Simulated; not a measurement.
# MnO (Manganosite, Fm-3m): cost and accuracy of phonon frequencies, part 2 of 3

Aim: how much do the phonons of MnO (Manganosite, Fm-3m) hang on the functional and the potentials, and what does each cost?

DFT PBEsol+U, scalar-relativistic, plane waves, PAW; PAW set soft_1 (the session's first sound run).

So far. Step 6 (The orders compared): The start carried on is the antiferromagnetic, q = (0.5, 0.5, 0.5) one. Step 8 (Relaxing to small forces for the phonons): The forces vanish by symmetry and the pressure is 0.007 GPa, within the tolerances set. The cell now holds 11.01 Å³/atom. Within 0.01 Å the structure now has space group R-3m, not the Fm-3m of the start.

**9. Phonons at this level, U eff Mn: 3.9 eV, level PBEsol+U, PAW; PAW set soft 1**

Phonons at the base level, against which the other rungs are read.

input.yaml reads:

```yaml
crystal:
  lattice:
    - [2.2407743879, 0.0, -2.2407743879]
    - [2.2407743879, -2.2407743879, 0.0]
    - [-2.1766328073, -2.1766328073, -4.4174071951]
  atoms:
    - { symbol: Mn, position: [0.0, 0.5, 0.5], spin: -4.65 }
    - { symbol: Mn, position: [0.0, 0.0, 0.0], spin: 4.65 }
    - { symbol: O, position: [0.5, 0.25, 0.75] }
    - { symbol: O, position: [0.5, 0.75, 0.25] }
kpoints:
  mp_grid: { grid: [12, 12, 12] }
hamiltonian:
  xc: pbesol
  hubbard:
    sites: [{ species: Mn, l: d, u_eff: 3.9 }]
    projectors: ortho-atomic
  pseudopotentials: { kind: paw, paw: { folder: soft_1 }, xc_functional: pbe }
scf:
  occupations: { method: gaussian, width: 0.02 }
  convergence: { dr2_threshold: 1.0e-10 }
output:
  eigenvalues: true
  populations: true
magnetization:
  spin_polarized: true
phonons:
  method: dfpt
  dielectric: true
  rigid_motions: translations
```

Run with:

```bash
$ dft run input.yaml --threads 4 --pin off --max-ram 16384MiB --backend cpu --events-out ev --progress --plain --runs-dir out
```

Numbers of over 12 decimals in the logs are rounded to 6 here.

The log of the run:

```text
[...]
Crystal: 4 atoms, lattice volume = 44.038 Å³
Basis set: ecut = 420 eV, 845 PW (Γ), exchange–correlation on 72×72×72 points (8 copies of the dense FFT grid, shifted against one another)
Bands: 31, of which v1, the nominal top of the filled ones, is band 21 counted from 1 (20 counted from 0)
Symmetry: 12 space group operations
[...]
k-points: 189 of 1728
[...]
Starting moments: Σ|m| = 9.3 μB on 2 of 4 sites
[...]
SCF 1 converged in 12 iterations: F = -8857.428117 eV  dr2 = 1.01e-11
[...]
a single point of the input's cell can leave the moments in the input for a lower state (scf.lower_state_search): this run first made a single point of its cell. This run's own SCFs start from the density of the state that the single point found, with the moments in the input. The single point stayed on the moments in the input.
k-points: 476 of 1728 (irreducible under 2 space group operations, time reversal used)
[...]
Stability of the state it starts from, as read at its close in the collinear treatment: not read negative (Ritz values of 1 − χ₀K, real part plus size of imaginary part, from 0.81 to 0.98, by its mixing steps under the symmetry group of the SCF that read it); its run was given moments
[...]
SCF iter   3: F=-8857.428117 eV  HF=-8857.428117 eV  |F-HF|=3.27e-11  |Δ(HF+E_count)|=  4.37e-11  Δρ=1.79e-7 (↑1.79e-7 ↓1.79e-7)  dr2=3.76e-11  dr2_m=1.21e-12  M=0.000 μB ∫|m|=9.436 μB  ethr=1.00e-12  ⟨swp⟩=4.0  Hψ=55604  notcnv=0
SCF 2 converged in 3 iterations: F = -8857.428117 eV  dr2 = 3.76e-11
NSCF: frozen V_eff on 5 k-points
DFPT response loops at Γ: preconditioner auto → Resta (q_TF=auto, 2.707 Å⁻¹)  ε∞=6.1 (no band partly filled); β = 1.00, the filter's whole step (`scf.mixing.beta` (0.30) is not read by the response loops at its default; to damp them type it under 1.00, their step now; it binds the ground state too); Broyden in place of MSR1
── the response to a field inside a basis, on 12×12×12 k-points: an SCF that follows is theirs, and a resumed run solves both again ──
Bands: 22, of which v1, the nominal top of the filled ones, is band 21 counted from 1 (20 counted from 0)
k-points: 474 of 1728 (irreducible under 4 space group operations)
[...]
Eigensolver: Dense (948 Hₖ)
SCF iter   1: F=—  HF=-8857.421593 eV  |F-HF|=—  |Δ(HF+E_count)|=         —  Δρ=2.07e-4 (↑2.07e-4 ↓2.07e-4)  dr2=1.19e-5  dr2_m=1.21e-6  M=0.000 μB ∫|m|=9.435 μB  β_m=0.30  ethr=1.00e-1
[...]
SCF iter   6: F=-8857.421602 eV  HF=-8857.421602 eV  |F-HF|=1.27e-11  |Δ(HF+E_count)|=   3.74e-9  Δρ=1.63e-7 (↑1.63e-7 ↓1.63e-7)  dr2=5.43e-12  dr2_m=6.85e-12  M=0.000 μB ∫|m|=9.435 μB  ethr=1.43e-11
SCF 1 converged in 6 iterations: F = -8857.421602 eV  dr2 = 5.43e-12
[...]
SCF converged after 3 iterations
Magnetization: 0.0000 μB (21.0000 up, 21.0000 down)
Absolute magnetization: 9.4378 μB (∫|ρ↑−ρ↓|, with the PAW one-centre terms)
[...]
Per-site moments (μB) at R_I (Å): [(-4.225714, 0.917753), (4.225714, 0.917753), (1.610521155714629e-16, 0.917753), (-1.526272251838373e-16, 0.917753)]
Free energy (F): -8857.428117 eV
[...]
Internal energy: -8857.428117 eV  (E = F + TS)
E sigma→0 (E₀):  -8857.428117 eV
Fermi energy:    12.393307 eV
[...]
--- Band table (eV; the first three rows and the last of 952) ---
  k-point 0 ↑: bands = [... 17 lower, 9.8275, 9.9602, 10.9407, 10.9407, 13.2043, 16.2374, 16.2712, 16.2712, ... 6 higher]
  k-point 1 ↑: bands = [... 17 lower, 9.7631, 9.8543, 11.0027, 11.0027, 13.3460, 16.1777, 16.2665, 16.2665, ... 6 higher]
  k-point 2 ↑: bands = [... 17 lower, 9.6115, 9.6216, 11.1479, 11.1479, 13.7105, 16.0447, 16.2537, 16.2537, ... 6 higher]
  k-point 475 ↓: bands = [... 17 lower, 8.8819, 9.2918, 11.1813, 11.3130, 15.5243, 16.9720, 17.0158, 17.0746, ... 6 higher]
Occupation matrices written to <dir>
--- Phonons (Γ-DFPT): 3 representative perturbations + reference, on 476 of 1728 k-points (Σ response iterations 36) ---
  k mesh reduced under 2 symmetry operations, with k and −k counted as one. Each operation leaves every solved perturbation unchanged. A smaller set is not considered because the run has a Hubbard term
  ASR residual: 2.749e-4 → 0.000e0 eV/Å²; symmetrization residual: 6.856e-8 eV/Å²
  ASR residual per site (eV/Å²): 3.52e-5 3.52e-5 2.75e-4 2.75e-4
  Γ frequencies (cm⁻¹): 0.00 0.00 0.00 133.99 133.99 236.35 236.35 241.02 241.02 276.25 289.90 475.00
  ε∞ (high-frequency dielectric tensor):
        5.218474    -0.023111    -0.023111
       -0.023111     5.218474    -0.023111
       -0.023111    -0.023111     5.218474
  ε⁰ (static dielectric tensor: ions relaxed, cell fixed):
       22.407492    -2.344304    -2.344304
       -2.344304    22.407492    -2.344304
       -2.344304    -2.344304    22.407492
  ε⁰ − ε∞ (ionic part):
       17.189018    -2.321193    -2.321193
       -2.321193    17.189018    -2.321193
       -2.321193    -2.321193    17.189018
  softest optical mode at Γ: 133.99 cm⁻¹; the repairs (sum rule, projections) moved no ω² at Γ by more than (2.18 cm⁻¹)²
  Born effective charges Z* (e; rows j = field, columns β = displacement):
    site 0:
         2.40689   -0.05138   -0.05138
        -0.05138    2.40689   -0.05138
        -0.05138   -0.05138    2.40689
    site 1:
         2.40689   -0.05138   -0.05138
        -0.05138    2.40689   -0.05138
        -0.05138   -0.05138    2.40689
    site 2:
        -2.40689    0.05138    0.05138
         0.05138   -2.40689    0.05138
         0.05138    0.05138   -2.40689
    site 3:
        -2.40689    0.05138    0.05138
         0.05138   -2.40689    0.05138
         0.05138    0.05138   -2.40689
  Z* charge neutrality: 1.556e-3 e pre-enforcement
  solved inside a basis spanned on kpoints, on 12×12×12 k-points, its susceptibility summed on 16×14×12: ε∞ is read to err by 1.4e-2, Z* by 1.6e-2 e (field_mesh: kpoints solves on kpoints); Z* is corrected for what the basis lacks
  optical modes at Γ without the LO–TO term, one row a degenerate level:
      ω (cm⁻¹)  modes    IR ((D/Å)²/amu)
        133.99      2             0.0000
        236.35      2            45.0076
        241.02      2             0.0000
        276.25      1            19.7704
        289.90      1             0.0000
        475.00      1             0.0000
  optical modes at Γ + LO–TO along q̂ = [1.0000, 0.0000, 0.0000]:
      ω (cm⁻¹)  modes    IR ((D/Å)²/amu)
        133.99      2             0.0000
        236.35      1            22.5038
        241.02      2             0.0000
        263.84      1            20.7298
        289.90      1             0.0000
        475.00      1             0.0000
        512.80      1            21.5444
  optical modes at Γ + LO–TO along q̂ = [0.0000, 1.0000, 0.0000]:
      ω (cm⁻¹)  modes    IR ((D/Å)²/amu)
        133.99      2             0.0000
        236.35      1            22.5038
        241.02      2             0.0000
        263.84      1            20.7298
        289.90      1             0.0000
        475.00      1             0.0000
        512.80      1            21.5444
  optical modes at Γ + LO–TO along q̂ = [0.0000, 0.0000, 1.0000]:
      ω (cm⁻¹)  modes    IR ((D/Å)²/amu)
        133.99      2             0.0000
        236.35      1            22.5038
        241.02      2             0.0000
        263.84      1            20.7298
        289.90      1             0.0000
        475.00      1             0.0000
        512.80      1            21.5444
--- Löwdin populations: 4 sites ---
  site symbol       q [e]    m [muB]
     0     Mn     13.7616    -4.6984
     1     Mn     13.7616     4.6984
     2      O      7.0990    -0.0000
     3      O      7.0990    -0.0000
  spilling = 0.006636 (of n_electrons = 42.000000)
```

Wall time 11 min (4 threads of Arm Neoverse V1, shared host); peak memory 5.8 GiB; 43 min of CPU time.

Reading the cycles: dr2 is the Hartree energy of the density residual (eV), the measure of convergence; HF is the Harris–Foulkes estimate of the energy, which meets the free energy F at convergence.

This step gave:

- site moments: -4.226, 4.226, 1.61e-16, -1.53e-16 μB
- sum-rule residual before enforcement: 2.75e-4 eV/Å²
- miss of the charge sum rule: 0.001556 e
- estimated error of the dielectric tensor: 0.01359
- estimated error of the Born charges: 0.01608 e
- highest optical mode at the zone centre (no LO-TO term): 475 cm⁻¹
- lowest optical zone-centre mode: 134.0 cm⁻¹
- mean high-frequency dielectric constant: 5.218
- largest Born charge (third of the trace): 2.407 e
- mean static dielectric constant: 22.41
- top of the zone-centre spectrum with the field: 512.8 cm⁻¹

Without the LO-TO term. Patterns of degenerate modes are one choice out of their space. The modes at Γ (shares of kinetic energy by element, %):

| mode | frequency (cm⁻¹) | Mn % | O % |
| --- | --- | --- | --- |
| 1 | 0.0 | 77 | 23 |
| 2 | 0.0 | 77 | 23 |
| 3 | 0.0 | 77 | 23 |
| 4 | 134.0 | 100 | 0 |
| 5 | 134.0 | 100 | 0 |
| 6 | 236.3 | 23 | 77 |
| 7 | 236.3 | 23 | 77 |
| 8 | 241.0 | 0 | 100 |
| 9 | 241.0 | 0 | 100 |
| 10 | 276.2 | 23 | 77 |
| 11 | 289.9 | 100 | 0 |
| 12 | 475.0 | 0 | 100 |

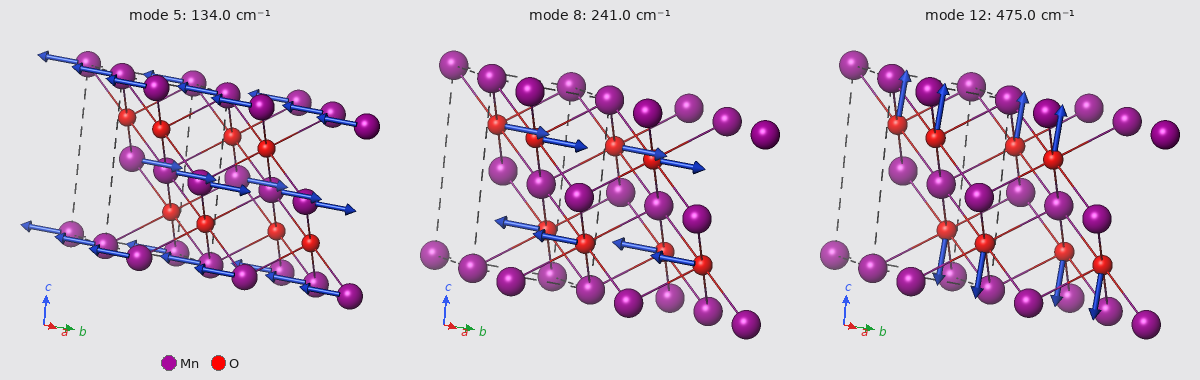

Displacement patterns of modes 5, 8 and 12 at Γ; arrows are exaggerated. Bonds to atoms that aren't drawn are left out. 2×2×1 cells are drawn. Some periodic images of atoms are drawn too.

Optical modes at the zone centre, without and with the macroscopic field of the longitudinal modes; each column is sorted by frequency, so a row need not hold one and the same mode. Modes with and without the field, by row:

```csv
rank among optical modes,no field (cm⁻¹),"q along (1, 0, 0) (cm⁻¹)"
1,134,134
2,134,134
3,236.3,236.3
4,236.3,241
5,241,241
6,241,263.8
7,276.2,289.9
8,289.9,475
9,475,512.8
```

High-frequency dielectric tensor:

```
 5.22 -0.02 -0.02
-0.02  5.22 -0.02
-0.02 -0.02  5.22
```

Born charge (rows field, columns displacement) (e), principal values of the symmetric part by kind of site:

| atom | atoms with these values | low | middle | high | mean |
| --- | --- | --- | --- | --- | --- |
| Mn1 | 2 | 2.30 | 2.46 | 2.46 | 2.41 |
| O3 | 2 | -2.46 | -2.46 | -2.30 | -2.41 |

In full for Mn1:

```
 2.41 -0.05 -0.05
-0.05  2.41 -0.05
-0.05 -0.05  2.41
```

Transverse modes. Infrared lines, with heights relative to the strongest:

```csv
position (cm⁻¹),relative intensity
134,0.0
236,100
241,0.0
276,44
290,0.0
475,0.0
```

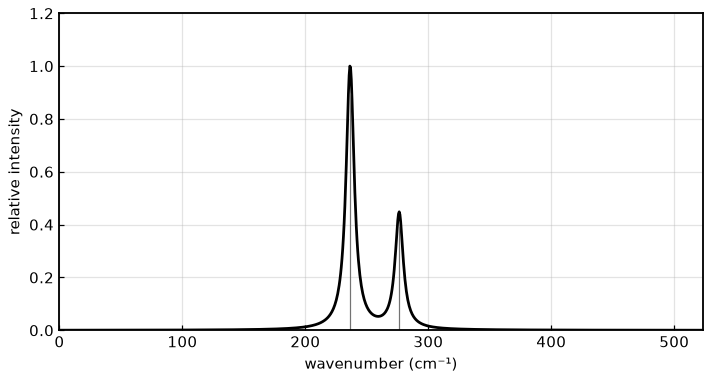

The infrared spectrum, broadened with Lorentzians of width 8 cm⁻¹; bars mark the lines.

Acoustic zeros apart, the lowest mode solved is real, 134 cm⁻¹.

**10. Relaxation at the next level, level PBEsol, PAW; PAW set soft 1**

The Hubbard U is taken away, to see what it did. The cell is relaxed at this level first, starting from the base cell; the level goes from PBEsol+U, PAW; PAW set soft_1 to PBEsol, PAW; PAW set soft_1.

This step: DFT PBEsol, scalar-relativistic, plane waves, PAW; PAW set soft_1.

input.yaml, the sections that differ from step 9:

```yaml
hamiltonian:
  xc: pbesol
  pseudopotentials: { kind: paw, paw: { folder: soft_1 }, xc_functional: pbe }
scf:
  occupations: { method: gaussian, width: 0.02 }
output:
  forces: true
  stress: true
  eigenvalues: true
  populations: true
  write_density: true
  write_potential: true
  elf: true
  volumetric_format: npy
relax:
  adjacent_minimum: "off"
  f_tol: 0.001
  max_steps: 60
  cell: { stress_tol: 0.01 }
# crystal, kpoints, magnetization: as in step 9
# phonons: removed
```

The log of the run:

```text
[...]
Crystal: 4 atoms, lattice volume = 44.038 Å³
Basis set: ecut = 420 eV, 845 PW (Γ), exchange–correlation on 48×48×72 points (8 copies of the dense FFT grid, shifted against one another)
Bands: 31, of which v1, the nominal top of the filled ones, is band 21 counted from 1 (20 counted from 0)
Symmetry: 12 space group operations
[...]
- { symbol: Mn, position: [0.0, -1.1102230246251565e-16, 0.0] }
    - { symbol: O, position: [0.500000, 0.250000, 0.75] }
    - { symbol: O, position: [0.500000, 0.750000, 0.25] }
--- Löwdin populations: 4 sites ---
  site symbol       q [e]    m [muB]
     0     Mn     13.8642    -4.4208
     1     Mn     13.8642     4.4208
     2      O      7.0084    -0.0000
     3      O      7.0084    -0.0000
  spilling = 0.006066 (of n_electrons = 42.000000)
[key lines of the parts left out:]
SCF converged after 8 iterations
Magnetization: 0.0000 μB (21.0000 up, 21.0000 down)
Free energy (F): -8858.979253 eV
Fermi energy:    14.021917 eV
P = ⅓ Tr σ = -0.0026 GPa (-0.026 kbar)
```

Run time: 39 s. Hardware: 4 threads; peak memory 0.63 GiB; 2.5 min of CPU time.

The steps of the relaxation:

| step | energy less that of the first step (eV) | largest force component (eV/Å) | pressure (GPa) | volume (Å³) |
| --- | --- | --- | --- | --- |
| 1 | 0.0000 | 0.0000 | -7.92 | 44.04 |
| 2 | -0.0681 | 0.0000 | -2.80 | 42.38 |
| 3 | -0.0780 | 0.0000 | 0.27 | 41.53 |
| 4 | -0.0778 | 0.0000 | -0.01 | 41.60 |
| 5 | -0.0778 | 0.0000 | 0.00 | 41.60 |
| 6* | -0.0723 | 0.0000 | -0.12 | 41.60 |
| 7 | -0.0724 | 0.0000 | 0.00 | 41.56 |
| 8* | -0.0723 | 0.0000 | 0.00 | 41.56 |

Relaxation steps marked * repeat the geometry before them on a plane-wave basis chosen anew for their cell, so energy and pressure can jump there.

Forces are held to the 12 operations that the run works with; a distortion that breaks them can't arise in this run.

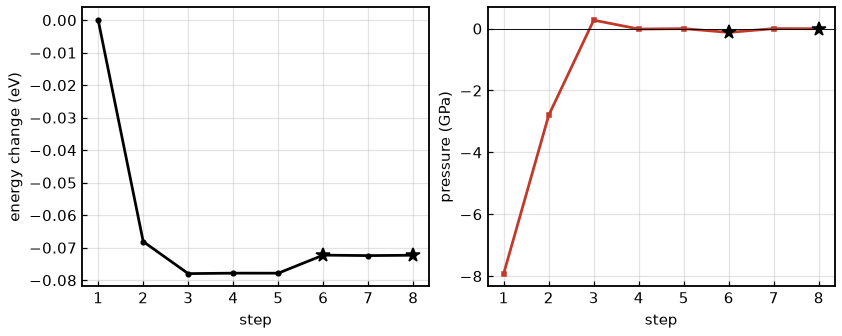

Energy and pressure along the relaxation. Stars mark steps on a basis chosen anew.

```csv
"conventional cell, symmetrised",before,after,change
a (Å),3.169,3.146,-0.7 %
b (Å),3.169,3.146,-0.7 %
c (Å),7.596,7.274,-4.2 %
volume (Å³/atom),11.01,10.39,-5.6 %
```

The relaxed structure:

```cif
data_structure
_symmetry_space_group_name_H-M 'P 1'
_symmetry_Int_Tables_number 1
_cell_length_a 3.1458
_cell_length_b 3.1458
_cell_length_c 5.1786
_cell_angle_alpha 90.000
_cell_angle_beta 72.318
_cell_angle_gamma 60.000
_cell_volume 41.56
loop_
_atom_site_label
_atom_site_type_symbol
_atom_site_fract_x
_atom_site_fract_y
_atom_site_fract_z
_atom_site_occupancy
Mn1 Mn 0.00000 0.50000 0.50000 1
Mn2 Mn 0.00000 0.00000 0.00000 1
O3 O 0.50000 0.25000 0.75000 1
O4 O 0.50000 0.75000 0.25000 1
```

Numbers from this step:

- absolute magnetization: 8.875 μB
- site moments: -3.963, 3.963, 1.05e-16, -9.62e-17 μB
- pressure: -0.002558 GPa
- gap on the k-mesh: 0.8581 eV
- volume per atom: 10.39 Å³
- gap by spin: 0.8581, 0.8581 eV
- direct gap on mesh: 1.143 eV

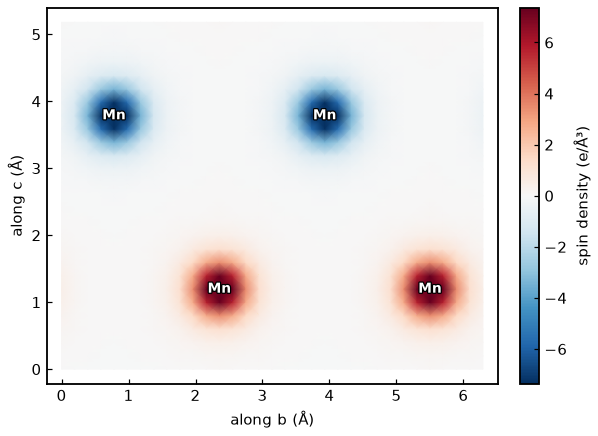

Spin density in the bc plane at fractional x = 0.000, with atoms of Mn within 0.2 Å of it. The map starts off the cell's origin, so that atoms lie inside it.

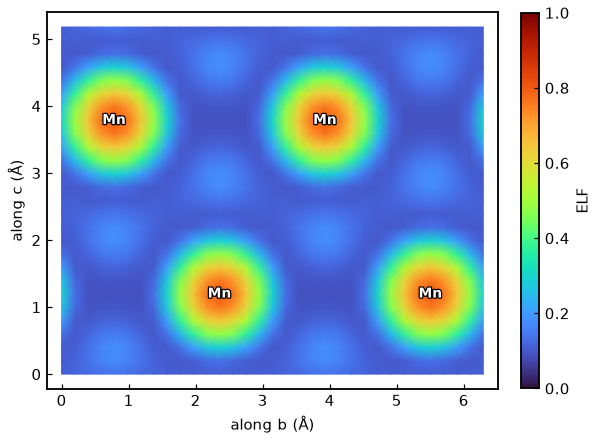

ELF in the bc plane at fractional x = 0.000, with atoms of Mn within 0.2 Å of it. It is the smooth field of the valence electrons, not physical close to the nuclei. The map starts off the cell's origin, so that atoms lie inside it.

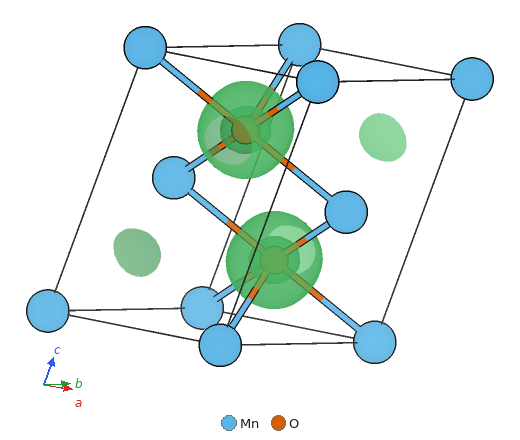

Surface of ELF = 0.73. Bonds to atoms that aren't drawn are left out.

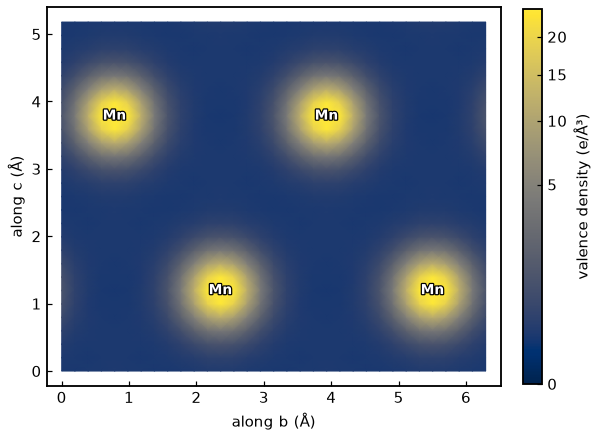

Valence density in the bc plane at fractional x = 0.000, with atoms of Mn within 0.2 Å of it. It is the smooth field of the valence electrons, not physical close to the nuclei. The map starts off the cell's origin, so that atoms lie inside it. The colour scale is stretched toward low values.

The volume is 10.39 Å³/atom, -5.6 % against the base level.

**11. Phonons at this level, level PBEsol, PAW; PAW set soft 1**

Phonons at this level's own cell.

input.yaml, the sections that differ from step 10:

```yaml
crystal:
  lattice:
    - [2.2243823847, 0.0, -2.2243823847]
    - [2.2243823847, -2.2243823847, 0.0]
    - [-2.0584692779, -2.0584692779, -4.2828516625]
  atoms:
    - { symbol: Mn, position: [0.0, 0.5, 0.5], spin: -4.36 }
    - { symbol: Mn, position: [0.0, 0.0, 0.0], spin: 4.36 }
    - { symbol: O, position: [0.5, 0.25, 0.75] }
    - { symbol: O, position: [0.5, 0.75, 0.25] }
output:
  eigenvalues: true
  populations: true
phonons:
  method: dfpt
  dielectric: true
  rigid_motions: translations
# kpoints, hamiltonian, scf, magnetization: as in step 10
# relax: removed
```

The log of the run:

```text
[...]
Crystal: 4 atoms, lattice volume = 41.561 Å³
Basis set: ecut = 420 eV, 815 PW (Γ), exchange–correlation on 72×72×72 points (8 copies of the dense FFT grid, shifted against one another)
Bands: 31, of which v1, the nominal top of the filled ones, is band 21 counted from 1 (20 counted from 0)
Symmetry: 12 space group operations
[...]
k-points: 189 of 1728
[...]
ω (cm⁻¹)  modes    IR ((D/Å)²/amu)
[...]
227.79      1             0.0000
        228.16      1            24.5198
        423.27      1            25.0260
        431.06      1             0.0000
--- Löwdin populations: 4 sites ---
  site symbol       q [e]    m [muB]
     0     Mn     13.8642    -4.4208
     1     Mn     13.8642     4.4208
     2      O      7.0084     0.0000
     3      O      7.0084     0.0000
  spilling = 0.006066 (of n_electrons = 42.000000)
[key lines of the parts left out:]
SCF converged after 5 iterations
Magnetization: 0.0000 μB (21.0000 up, 21.0000 down)
Free energy (F): -8858.979253 eV
Fermi energy:    14.021917 eV
```

Elapsed: 6.1 min, on 4 threads; peak memory 4.5 GiB.

Without the LO-TO term. Patterns of degenerate modes are one choice out of their space. The modes at Γ (shares of kinetic energy by element, %):

| mode | frequency (cm⁻¹) | Mn % | O % |
| --- | --- | --- | --- |
| 1 | 0.0 | 77 | 23 |
| 2 | 0.0 | 77 | 23 |
| 3 | 0.0 | 77 | 23 |
| 4 | 28.4 | 23 | 77 |
| 5 | 28.4 | 23 | 77 |
| 6 | 88.5 | 100 | 0 |
| 7 | 88.5 | 100 | 0 |
| 8 | 156.3 | 0 | 100 |
| 9 | 156.3 | 0 | 100 |
| 10 | 227.8 | 100 | 0 |
| 11 | 280.6 | 23 | 77 |
| 12 | 431.1 | 0 | 100 |

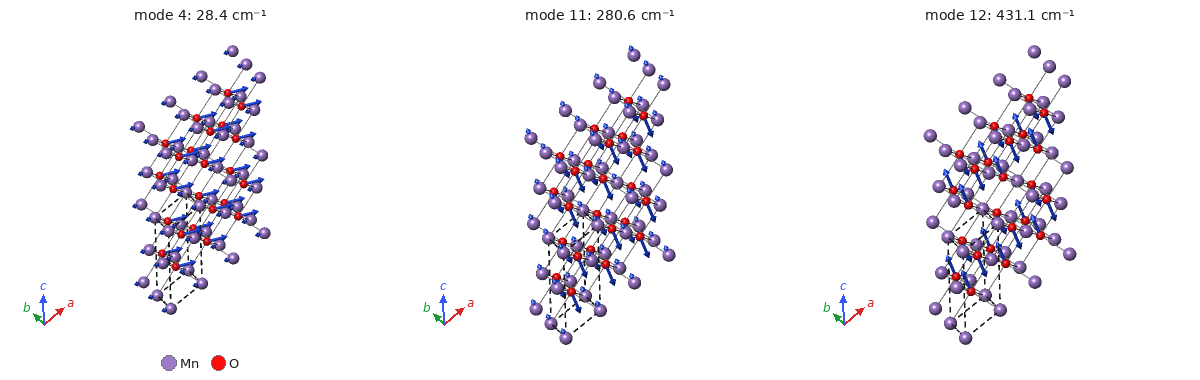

Displacement patterns of modes 4, 11 and 12 at Γ; arrows are exaggerated. Bonds to atoms that aren't drawn are left out. 3×2×2 cells are drawn. Some periodic images of atoms are drawn too.

The highest optical mode at the zone centre (no LO-TO term) is 431.1 cm⁻¹, -43.9 cm⁻¹ against the base run, at a volume -5.6 % from the base. Acoustic zeros apart, the lowest mode solved is real, 28.4 cm⁻¹.

(Continued in part 3 of 3.)

[Logs are printed without paths, hosts, clocks, repeated set-up lines and the standing remarks that a program may print on its own settings, such as how far it seeks lower states.]

[Hosts, paths, dates, database ids (printed as entryN), source tags and the programs' standing remarks are cut or masked in the printed files.]
